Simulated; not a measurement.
# ScGaN: what a guessed cell relaxes into, part 2 of 4

Where does this trial cell of ScGaN go when cell and atoms are let free?

DFT PBE, scalar-relativistic, plane waves, PAW.

## 4. A loose first relaxation

Contents of input.yaml:

```yaml
crystal:
  lattice:
    - [3.87550105, 0.0, 0.0]
    - [-1.93775052, 3.35628236, 0.0]
    - [0.0, 0.0, 3.83680792]
  atoms:
    - { symbol: Sc, position: [0.66666667, 0.33333333, 0.5] }
    - { symbol: Ga, position: [0.0, 0.0, 0.0] }
    - { symbol: "N", position: [0.33333333, 0.66666667, 0.5] }
basis:
  ecutwfc: 420
kpoints:
  mp_grid: { grid: [6, 6, 4] }
hamiltonian:
  xc: pbe
scf:
  occupations: { method: gaussian, width: 0.1 }
  lower_state_search: "off"
output:
  forces: true
  stress: true
  eigenvalues: true
relax:
  adjacent_minimum: "off"
  f_tol: 0.04
  max_steps: 70
  cell: { stress_tol: 0.4 }
```

Run with:

```
$ dft run input.yaml --threads 1 --pin off --max-ram 2560MiB --backend cpu --events-out ev --progress --plain --runs-dir out
```

The log of the run:

```text
Warning: RAYON_NUM_THREADS=1 ignored (pool sized by the plan → 1); use --threads N
Engine: dft, x86_64-unknown-linux-gnu
Pseudopotentials: kind: paw
Pseudopotential: Sc, paw, valence charge 11, recommended cutoff 420 eV (normal), Sc.paw
Pseudopotential: Ga, paw, valence charge 13, recommended cutoff 420 eV (normal), Ga.paw
Pseudopotential: N, paw, valence charge 5, recommended cutoff 420 eV (normal), N.paw
Functional definition: PBE
  parameter kappa = 0.804
  parameter beta = 0.06672455060314922
  exchange = pbe_x(kappa = kappa, mu = beta*pi^2/3)
  correlation = pbe_c(beta = beta)
Crystal: 3 atoms, lattice volume = 49.906 Å³
Basis set: ecut = 420 eV, 985 PW (Γ), exchange–correlation on 54×54×54 points (8 copies of the dense FFT grid, shifted against one another)
Bands: 19, of which v1, the nominal top of the filled ones, is band 15 counted from 1 (14 counted from 0)
Symmetry: 12 space group operations
Space group: P-6m2 (ITA 187), of the structure as read, at distance tolerance 3.7e-5 Å
k-points: 21 of 144 (time reversal used)
Non-local potential: Sc, projectors of the file, l = 0: 3, l = 1: 2, l = 2: 3, l = 3: 1
Non-local potential: Ga, projectors of the file, l = 0: 2, l = 1: 2, l = 2: 3, l = 3: 1
Non-local potential: N, projectors of the file, l = 0: 2, l = 1: 2, l = 2: 1
PAW form: soft (Blöchl's): semilocal exchange-correlation on the pseudo side does not see the compensation charge
PAW one-centre angular grid: Sc, 590 points (default); XC on 64 Gauss nodes
PAW one-centre angular grid: Ga, 590 points (default); XC on 64 Gauss nodes
PAW one-centre angular grid: N, 110 points (default); XC on 64 Gauss nodes
Initial density: superposition of atomic densities (neutral atoms: chi_scale 0, normalization atom), corrected by the library's trained network
Initial wavefunctions: pseudopotential atomic-orbital guess
Functional: x = pbe(κ = 0.804, μ = 0.2195149727645171), c = pbe(β = 0.06672455060314922)
SCF iter   1: F=—  HF=-6303.612564 eV  |F-HF|=—  |Δ(HF+E_count)|=         —  Δρ=4.06e-3  dr2=1.01e-2  ethr=1.77e-3  ⟨swp⟩=5.0  Hψ=1621  notcnv=0
preconditioner: auto → Resta (q_TF=auto, 2.492 Å⁻¹)  ε∞=5.1  [insulator: Δε(μ)=0.098 eV  Ē_g=11.903 eV  σ=0.100 eV  W_gap=0.51  n_scr=20 (ndim 8)  ℏωp=24.1 eV  f_vac=0.000  D(μ)=2.13/eV (n_scr^D=20)  ε∞_Penn≈5.1]
SCF iter   2: F=—  HF=-6303.611132 eV  |F-HF|=—  |Δ(HF+E_count)|=   1.43e-3  Δρ=2.36e-3  dr2=3.83e-3  ethr=3.49e-5  ⟨swp⟩=1.0  Hψ=567  notcnv=0
SCF iter   3: F=—  HF=-6303.610410 eV  |F-HF|=—  |Δ(HF+E_count)|=   7.22e-4  Δρ=3.90e-4  dr2=7.70e-5  ethr=1.32e-5  ⟨swp⟩=2.0  Hψ=484  notcnv=0
SCF iter   4: F=—  HF=-6303.610425 eV  |F-HF|=—  |Δ(HF+E_count)|=   1.46e-5  Δρ=1.86e-4  dr2=1.45e-5  ethr=2.65e-7  ⟨swp⟩=2.0  Hψ=610  notcnv=0
SCF iter   5: F=—  HF=-6303.610422 eV  |F-HF|=—  |Δ(HF+E_count)|=   2.59e-6  Δρ=5.65e-5  dr2=1.33e-6  ethr=5.00e-8  ⟨swp⟩=2.0  Hψ=589  notcnv=0
SCF iter   6: F=-6303.610423 eV  HF=-6303.610423 eV  |F-HF|=2.61e-8  |Δ(HF+E_count)|=   6.01e-7  Δρ=1.06e-5  dr2=6.82e-8  ethr=3.45e-10  ⟨swp⟩=4.0  Hψ=1460  notcnv=0
SCF 1 converged in 6 iterations: F = -6303.610423 eV  dr2 = 6.82e-8
relax step   1: F+E_penalty+E_count = -6303.61042278 eV  Δ(F+E_penalty+E_count) = +0.000e0 eV  max|allowed force component| = 8.018e-17 eV/Å  Δτ_max = 0.0000 Å  P = -7.149 GPa  Ω = 49.906 Å³  (6 SCF iters, dr2 threshold 1.00e-7 eV, accepted)
Crystal: 3 atoms, lattice volume = 48.140 Å³
Basis set: ecut = 420 eV, 925 PW (Γ), exchange–correlation on 54×54×54 points (8 copies of the dense FFT grid, shifted against one another)
Initial density: handed on by an earlier stage of this run
Initial wavefunctions: those handed on with the density
iter 1 solved again at ethr=5.03e-4 eV; its pass at ethr=3.10e-3 eV (dr2=1.46e-1 eV) is discarded
SCF iter   1: F=—  HF=-6304.074275 eV  |F-HF|=—  |Δ(HF+E_count)|=         —  Δρ=1.43e-2  dr2=1.46e-1  ethr=5.03e-4  ⟨swp⟩=1.0  Hψ=2545  notcnv=0
preconditioner: auto → Kerker (q_TF=auto, 2.507 Å⁻¹)  [metal: Δε(μ)=0.076 eV  Ē_g=12.210 eV  σ=0.100 eV  W_gap=0.41  n_scr=20 (ndim 8)  ℏωp=24.5 eV  f_vac=0.000  D(μ)=2.09/eV (n_scr^D=20)]
SCF iter   2: F=—  HF=-6304.053785 eV  |F-HF|=—  |Δ(HF+E_count)|=   2.05e-2  Δρ=6.16e-3  dr2=3.26e-2  ethr=5.03e-4  ⟨swp⟩=1.9  Hψ=473  notcnv=0
preconditioner: auto → Resta (q_TF=auto, 2.507 Å⁻¹)  ε∞=5.0  [insulator: Δε(μ)=0.104 eV  Ē_g=12.217 eV  σ=0.100 eV  W_gap=0.54  n_scr=20 (ndim 8)  ℏωp=24.5 eV  f_vac=0.000  D(μ)=1.97/eV (n_scr^D=20)  ε∞_Penn≈5.0]
SCF iter   3: F=—  HF=-6304.047530 eV  |F-HF|=—  |Δ(HF+E_count)|=   6.25e-3  Δρ=1.20e-3  dr2=1.04e-3  ethr=1.12e-4  ⟨swp⟩=2.0  Hψ=465  notcnv=0
SCF iter   4: F=—  HF=-6304.047495 eV  |F-HF|=—  |Δ(HF+E_count)|=   3.44e-5  Δρ=7.91e-4  dr2=1.61e-4  ethr=3.59e-6  ⟨swp⟩=2.0  Hψ=688  notcnv=0
SCF iter   5: F=—  HF=-6304.047232 eV  |F-HF|=—  |Δ(HF+E_count)|=   2.64e-4  Δρ=1.59e-4  dr2=8.55e-6  ethr=5.57e-7  ⟨swp⟩=2.0  Hψ=633  notcnv=0
SCF iter   6: F=—  HF=-6304.047276 eV  |F-HF|=—  |Δ(HF+E_count)|=   4.42e-5  Δρ=5.04e-5  dr2=8.44e-7  ethr=2.95e-8  ⟨swp⟩=2.0  Hψ=636  notcnv=0
SCF iter   7: F=-6304.047275 eV  HF=-6304.047275 eV  |F-HF|=5.23e-8  |Δ(HF+E_count)|=   5.19e-7  Δρ=9.91e-6  dr2=5.39e-8  ethr=1.03e-9  ⟨swp⟩=6.4  Hψ=1882  notcnv=0
SCF 2 converged in 7 iterations: F = -6304.047275 eV  dr2 = 5.39e-8
relax step   2: F+E_penalty+E_count = -6304.04727536 eV  Δ(F+E_penalty+E_count) = -4.369e-1 eV  max|allowed force component| = 1.881e-16 eV/Å  Δτ_max = 0.0000 Å  P = -2.074 GPa  Ω = 48.140 Å³  energy of the carried Pulay correction = +2.336e-3 eV  (7 SCF iters, dr2 threshold 3.00e-7 eV, accepted)
Crystal: 3 atoms, lattice volume = 47.804 Å³
Basis set: ecut = 420 eV, 927 PW (Γ), exchange–correlation on 54×54×54 points (8 copies of the dense FFT grid, shifted against one another)
iter 1 solved again at ethr=2.87e-4 eV; its pass at ethr=3.10e-3 eV (dr2=8.34e-2 eV) is discarded
SCF iter   1: F=—  HF=-6304.265880 eV  |F-HF|=—  |Δ(HF+E_count)|=         —  Δρ=1.10e-2  dr2=8.35e-2  ethr=2.87e-4  ⟨swp⟩=1.5  Hψ=2803  notcnv=0
preconditioner: auto → Kerker (q_TF=auto, 2.510 Å⁻¹)  [metal: Δε(μ)=0.066 eV  Ē_g=16.395 eV  σ=0.100 eV  W_gap=0.36  n_scr=20 (ndim 8)  ℏωp=27.9 eV  f_vac=0.000  D(μ)=1.98/eV (n_scr^D=20)]
SCF iter   2: F=—  HF=-6304.254683 eV  |F-HF|=—  |Δ(HF+E_count)|=   1.12e-2  Δρ=5.05e-3  dr2=2.04e-2  ethr=2.87e-4  ⟨swp⟩=1.7  Hψ=434  notcnv=0
SCF iter   3: F=—  HF=-6304.251132 eV  |F-HF|=—  |Δ(HF+E_count)|=   3.55e-3  Δρ=1.01e-3  dr2=8.85e-4  ethr=7.05e-5  ⟨swp⟩=2.0  Hψ=573  notcnv=0
SCF iter   4: F=—  HF=-6304.250951 eV  |F-HF|=—  |Δ(HF+E_count)|=   1.81e-4  Δρ=5.26e-4  dr2=1.07e-4  ethr=3.05e-6  ⟨swp⟩=2.0  Hψ=646  notcnv=0
SCF iter   5: F=—  HF=-6304.250869 eV  |F-HF|=—  |Δ(HF+E_count)|=   8.21e-5  Δρ=2.04e-4  dr2=2.89e-5  ethr=3.69e-7  ⟨swp⟩=3.1  Hψ=710  notcnv=0
SCF iter   6: F=—  HF=-6304.250866 eV  |F-HF|=—  |Δ(HF+E_count)|=   3.59e-6  Δρ=8.19e-5  dr2=4.54e-6  ethr=9.96e-8  ⟨swp⟩=2.0  Hψ=487  notcnv=0
SCF iter   7: F=-6304.250865 eV  HF=-6304.250865 eV  |F-HF|=3.76e-8  |Δ(HF+E_count)|=   6.39e-7  Δρ=1.99e-5  dr2=2.61e-7  ethr=1.03e-9  ⟨swp⟩=5.5  Hψ=2330  notcnv=0
SCF 3 converged in 7 iterations: F = -6304.250865 eV  dr2 = 2.61e-7
relax step   3: F+E_penalty+E_count = -6304.25086490 eV  Δ(F+E_penalty+E_count) = -2.036e-1 eV  max|allowed force component| = 8.018e-17 eV/Å  Δτ_max = 0.0000 Å  P = +1.159 GPa  Ω = 47.804 Å³  energy of the carried Pulay correction = +2.871e-3 eV  (7 SCF iters, dr2 threshold 3.00e-7 eV, accepted)
[... from here on, the SCF cycles and remarks between the steps are left out ...]
relax step   4: F+E_penalty+E_count = -6304.34510936 eV  Δ(F+E_penalty+E_count) = -9.424e-2 eV  max|allowed force component| = 1.342e-16 eV/Å  Δτ_max = 0.0000 Å  P = +0.788 GPa  Ω = 48.998 Å³  energy of the carried Pulay correction = +1.444e-3 eV  (7 SCF iters, dr2 threshold 3.00e-7 eV, accepted)
relax step   5: F+E_penalty+E_count = -6304.38801564 eV  Δ(F+E_penalty+E_count) = -4.291e-2 eV  max|allowed force component| = 1.912e-16 eV/Å  Δτ_max = 0.0000 Å  P = +0.604 GPa  Ω = 50.112 Å³  energy of the carried Pulay correction = +1.525e-4 eV  (7 SCF iters, dr2 threshold 3.00e-7 eV, accepted)
relax step   6: F+E_penalty+E_count = -6304.39253035 eV  Δ(F+E_penalty+E_count) = -4.515e-3 eV  max|allowed force component| = 2.868e-16 eV/Å  Δτ_max = 0.0000 Å  P = -0.199 GPa  Ω = 50.910 Å³  energy of the carried Pulay correction = -7.802e-4 eV  (6 SCF iters, dr2 threshold 3.00e-7 eV, accepted)
relax step   7: F+E_penalty+E_count = -6304.39297935 eV  Δ(F+E_penalty+E_count) = -4.490e-4 eV  max|allowed force component| = 1.727e-16 eV/Å  Δτ_max = 0.0000 Å  P = -0.045 GPa  Ω = 50.957 Å³  energy of the carried Pulay correction = -8.254e-4 eV  (6 SCF iters, dr2 threshold 3.00e-7 eV, accepted)
relax step   8: F+E_penalty+E_count = -6304.45370767 eV  Δ(F+E_penalty+E_count) = -6.073e-2 eV  max|allowed force component| = 1.141e-16 eV/Å  Δτ_max = 0.0000 Å  P = +1.257 GPa  Ω = 50.957 Å³  stress off target by 3.61e0 GPa  SCF on the basis re-selected at this cell (its energy is not comparable with the rows above)  (8 SCF iters)
relax step   9: F+E_penalty+E_count = -6304.48619881 eV  Δ(F+E_penalty+E_count) = -3.249e-2 eV  max|allowed force component| = 2.529e-16 eV/Å  Δτ_max = 0.0000 Å  P = +0.882 GPa  Ω = 52.494 Å³  energy of the carried Pulay correction = -1.929e-3 eV  (7 SCF iters, dr2 threshold 3.00e-7 eV, accepted)
relax step  10: F+E_penalty+E_count = -6304.49118036 eV  Δ(F+E_penalty+E_count) = -4.982e-3 eV  max|allowed force component| = 7.710e-17 eV/Å  Δτ_max = 0.0000 Å  P = -0.124 GPa  Ω = 54.410 Å³  energy of the carried Pulay correction = -5.056e-3 eV  (7 SCF iters, dr2 threshold 3.00e-7 eV, accepted)
Basis set: ecut = 420 eV, 1043 PW (Γ), exchange–correlation on 48×48×72 points (8 copies of the dense FFT grid, shifted against one another)
iter 1 solved again at ethr=1.30e-7 eV; its pass at ethr=3.10e-3 eV (dr2=3.78e-5 eV) is discarded
SCF iter   1: F=—  HF=-6304.497060 eV  |F-HF|=—  |Δ(HF+E_count)|=         —  Δρ=8.11e-4  dr2=2.90e-5  ethr=1.30e-7  ⟨swp⟩=2.9  Hψ=2567  notcnv=0
preconditioner: auto → Resta (q_TF=auto, 2.457 Å⁻¹)  ε∞=4.5  [insulator: Δε(μ)=0.098 eV  Ē_g=12.335 eV  σ=0.100 eV  W_gap=0.51  n_scr=20 (ndim 8)  ℏωp=23.1 eV  f_vac=0.000  D(μ)=1.79/eV (n_scr^D=20)  ε∞_Penn≈4.5]
SCF iter   2: F=—  HF=-6304.498607 eV  |F-HF|=—  |Δ(HF+E_count)|=   1.55e-3  Δρ=4.04e-4  dr2=4.10e-6  ethr=9.99e-8  ⟨swp⟩=2.0  Hψ=511  notcnv=0
SCF iter   3: F=—  HF=-6304.499126 eV  |F-HF|=—  |Δ(HF+E_count)|=   5.19e-4  Δρ=7.71e-5  dr2=2.10e-7  ethr=1.42e-8  ⟨swp⟩=2.0  Hψ=516  notcnv=0
SCF iter   4: F=—  HF=-6304.499143 eV  |F-HF|=—  |Δ(HF+E_count)|=   1.66e-5  Δρ=4.68e-6  dr2=8.96e-9  ethr=7.24e-10  ⟨swp⟩=2.0  Hψ=621  notcnv=0
SCF iter   5: F=—  HF=-6304.499143 eV  |F-HF|=—  |Δ(HF+E_count)|=   1.02e-9  Δρ=2.59e-6  dr2=2.59e-9  ethr=3.09e-11  ⟨swp⟩=2.0  Hψ=613  notcnv=0
SCF iter   6: F=-6304.499143 eV  HF=-6304.499143 eV  |F-HF|=8.86e-10  |Δ(HF+E_count)|=   6.14e-9  Δρ=1.12e-6  dr2=6.79e-10  ethr=6.62e-12  ⟨swp⟩=3.5  Hψ=1122  notcnv=0
SCF 11 converged in 6 iterations: F = -6304.499143 eV  dr2 = 6.79e-10
relax step  11: F+E_penalty+E_count = -6304.49914259 eV  Δ(F+E_penalty+E_count) = -7.962e-3 eV  max|allowed force component| = 1.789e-16 eV/Å  Δτ_max = 0.0000 Å  P = -0.058 GPa  Ω = 54.410 Å³  stress off target by 7.06e-2 GPa  SCF on the basis re-selected at this cell (its energy is not comparable with the rows above)  (6 SCF iters)
basis re-selected at this cell: Δ(F+E_penalty+E_count) = -7.962e-3 eV, ΔP = +0.065 GPa vs the last step (what re-selecting the basis moved, of the pressure what is left beyond the Pulay correction that the steps carried, after the strain that the cell walked since its last selection, with what the two solves' SCF thresholds leave and, on support functions, any second-order correction that the steps lacked; it is no measure of the basis error at this ecutwfc). The dense FFT grid was sized anew with the basis: this SCF ran on 24×24×36 points, the steps before it on 24×24×32, so part of this shift can come from that change (see relax.cell in the input reference). This SCF's stress stands 7.06e-2 GPa from its target on what of the cell is left free (relax.cell.stress_tol is 4.00e-1 GPa) and its largest allowed force component is 1.79e-16 eV/Å (relax.f_tol is 4.00e-2 eV/Å): within both
SCF converged after 6 iterations
Free energy (F): -6304.499143 eV
Harris-Foulkes:  -6304.499143 eV  (|F-HF|=8.86e-10)
Internal energy: -6304.490199 eV  (E = F + TS)
E sigma→0 (E₀):  -6304.494671 eV
Entropy (-TS):   -0.008944 eV (-2.981 meV/atom)
Fermi energy:    8.223197 eV
--- Per-component energies (eV) ---
  E_band       = -228.173702
  E_kinetic    = 505.355802
  E_local      = -3004.894908  (includes V_loc(G=0)·N_el)
  E_nonlocal   = 548.256161
  E_hartree    = 1261.915396
  E_xc         = -233.947973
  E_vxc        = -263.607827  (∫ρ·V_xc dr)
  E_paw        = -3065.974308  (= ΣΔE_a)
  E_vpaw       = -537.113816  (= ΣTr[D̂ρ^β])
  E_aug_tail   = -0.000060  (compensation charges beyond the density's cutoff)
  E_ewald      = -2315.200308
  E_smearing   = -0.008944  (= −TS)
  E_closure    = 0.000000  (closes the sum)
  Σ components = -6304.499143   (vs F -6304.499143, Δ=0.00e0)
--- Forces (eV/Å), atoms counted from 1 ---
  atom   1  Sc     0.00000000     0.00000000     0.00000000
  atom   2  Ga    -0.00000000     0.00000000     0.00000000
  atom   3  N     -0.00000000    -0.00000000    -0.00000000
  max |Σ_I F_I| component: 1.85e-17 eV/Å
--- Stress (GPa, compression-positive) ---
       -0.070645      -0.000000      -0.000000
       -0.000000      -0.070645      -0.000000
       -0.000000      -0.000000      -0.033331
  P = ⅓ Tr σ = -0.0582 GPa (-0.582 kbar)
--- Band table (eV; the first three rows and the last of 21) ---
  k-point 0: bands = ["-40.5322", "-19.3720", "-19.0753", "-19.0753", "-6.8611", "-6.8044", "-6.8044", "-6.7912", "-6.7912", "-5.2873", "1.1160", "4.9643", "4.9900", "4.9900", "11.1938", "11.3657", "11.3657", "11.6508", "13.5320"]
  k-point 1: bands = ["-40.5321", "-19.3734", "-19.0753", "-19.0753", "-6.8565", "-6.8045", "-6.8045", "-6.7913", "-6.7913", "-5.2581", "0.8728", "5.0009", "5.0009", "5.6773", "9.4786", "11.2637", "11.2637", "11.8529", "14.6806"]
  k-point 2: bands = ["-40.5321", "-19.3748", "-19.0753", "-19.0753", "-6.8519", "-6.8046", "-6.8046", "-6.7915", "-6.7915", "-5.2280", "0.6618", "5.0118", "5.0118", "7.1447", "7.5746", "11.1703", "11.1703", "11.9233", "14.8578"]
  k-point 20: bands = ["-40.5066", "-19.3422", "-19.3326", "-19.2238", "-6.8310", "-6.8285", "-6.8174", "-6.7680", "-6.7656", "-4.2449", "3.8852", "4.8346", "5.5747", "5.7075", "7.6422", "9.2426", "10.2192", "10.5056", "11.3325"]
--- Relaxed structure (9 steps of the walk, 9 accepted, 2 SCFs on fresh bases) ---
  F+E_penalty+E_count = -6304.49914259 eV   max|allowed force component| = 1.789e-16 eV/Å   (the final SCF, on the basis selected at the relaxed cell)
  cell:  # Å, volume = 54.4103 Å³
    - [3.519845700515725, -2.6218336850369833e-9, 1.0812221552788722e-33]
    - [-1.759922847987288, 3.048275795358968, 6.298462411554201e-34]
    - [1.0704271989714662e-33, 1.3380339987143327e-33, 5.0711152956068934]
  atoms:
    - { symbol: Sc, position: [0.6666666666666665, 0.3333333333333333, 0.49999999999999994] }
    - { symbol: Ga, position: [-1.6526996882918063e-34, -6.949698814239788e-34, 3.2944368572595385e-83] }
    - { symbol: N, position: [0.3333333333333333, 0.6666666666666666, 0.49999999999999994] }
```

Wall time 55 s (1 thread of AMD EPYC (Zen 3), shared host); peak memory 0.38 GiB.

Step by step:

```csv
step,E - E(step 1) (eV/cell),largest force component (eV/Å),pressure (GPa),volume (Å³)
1,0.0000,0.0000,-7.15,49.91
2,-0.4369,0.0000,-2.07,48.14
3,-0.6404,0.0000,1.16,47.80
4,-0.7347,0.0000,0.79,49.00
5,-0.7776,0.0000,0.60,50.11
6,-0.7821,0.0000,-0.20,50.91
7,-0.7826,0.0000,-0.04,50.96
8,-0.8433,0.0000,1.26,50.96
9,-0.8758,0.0000,0.88,52.49
10,-0.8808,0.0000,-0.12,54.41
11,-0.8887,0.0000,-0.06,54.41
```

Step 1 is the start. Steps 8, 11 each repeat the geometry before them on a plane-wave basis chosen anew, so the energy can jump there without any move.

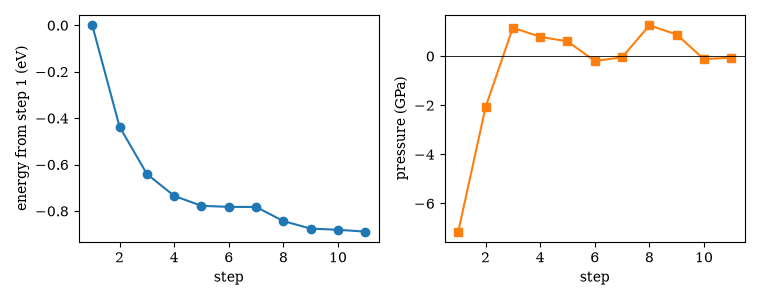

Energy and pressure along the relaxation.

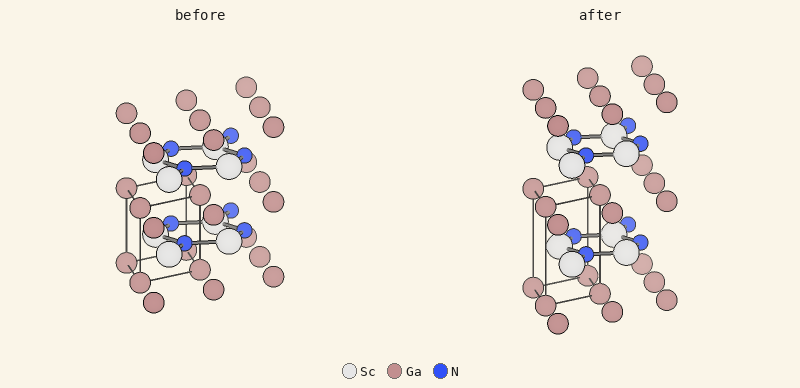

Before and after, at one scale.

|  | before | after | change |
| --- | --- | --- | --- |
| a (Å) | 3.876 | 3.520 | -9.2 % |
| b (Å) | 3.876 | 3.520 | -9.2 % |
| c (Å) | 3.837 | 5.071 | +32.2 % |
| volume (Å³/atom) | 16.64 | 18.14 | +9.0 % |
| shortest distance (Å) | 2.238 | 2.032 | -9.2 % |
| space group (0.01 Å) | P-6m2 | P-6m2 | same |

The run keeps the 12 symmetry operations of the start, so it could not have lowered the symmetry.

## 5. Spin check on a coarse mesh

Contents of input.yaml:

```yaml
crystal:
  lattice:
    - [3.5198457005, 0.0, 0.0]
    - [-1.7599228503, 3.048275794, 0.0]
    - [0.0, 0.0, 5.0711152956]
  atoms:
    - { symbol: Sc, position: [0.6666666667, 0.3333333333, 0.5] }
    - { symbol: Ga, position: [0.0, 0.0, 0.0] }
    - { symbol: "N", position: [0.3333333333, 0.6666666667, 0.5], spin: 1.0 }
basis:
  ecutwfc: 420
kpoints:
  mp_grid: { grid: [6, 6, 4] }
hamiltonian:
  xc: pbe
scf:
  occupations: { method: gaussian, width: 0.1 }
  lower_state_search: "off"
output:
  forces: true
  stress: true
  eigenvalues: true
  populations: true
magnetization:
  spin_polarized: true
```

Run with:

```
$ dft run input.yaml --threads 1 --pin off --max-ram 2560MiB --backend cpu --events-out ev --progress --plain --runs-dir out
```

The log of the run, cut to the lines that bear on the results:

```text
[...]
SCF converged after 18 iterations
Magnetization: 0.0000 μB (14.5000 up, 14.5000 down)
Absolute magnetization: 0.0000 μB (∫|ρ↑−ρ↓|, with the PAW one-centre terms)
Spin contamination: 0.0000 ħ² per cell (⟨S²⟩ above its minimum at these occupations)
Per-site moments (μB) at R_I (Å): [(3.716356521013187e-7, 0.8382758433547344), (4.653440597809698e-6, 1.340391684740863), (8.994803499247075e-7, 0.8382758433547344)]
[...]
--- Band table (eV; the first three rows and the last of 42) ---
  k-point 0 ↑: bands = ["-40.5322", "-19.3721", "-19.0753", "-19.0753", "-6.8611", "-6.8044", "-6.8044", "-6.7912", "-6.7912", "-5.2873", "1.1160", "4.9643", "4.9900", "4.9900", "11.1938", "11.3657", "11.3657", "11.6508", "13.5320"]
[...]
--- Löwdin populations: 3 sites ---
  site symbol       q [e]    m [muB]
     0     Sc     10.0885     0.0000
     1     Ga     13.1144     0.0000
     2      N      5.7390     0.0000
  spilling = 0.002005 (of n_electrons = 29.000000)
```

Run time: 17 s. Hardware: 1 thread of AMD EPYC (Zen 3), shared host; peak memory 0.38 GiB.

Per atom:

| atom | Löwdin electrons |
| --- | --- |
| Sc1 | 10.09 |
| Ga2 | 13.11 |
| N3 | 5.74 |

The same cell is solved with trial moments on N. The largest site moment that stays is 0.00 μB and the cell's total 0.00 μB. The workflow keeps spin only above 0.25 μB on a site, so the next run goes without spin.

(Part 2 of 4 ends here.)
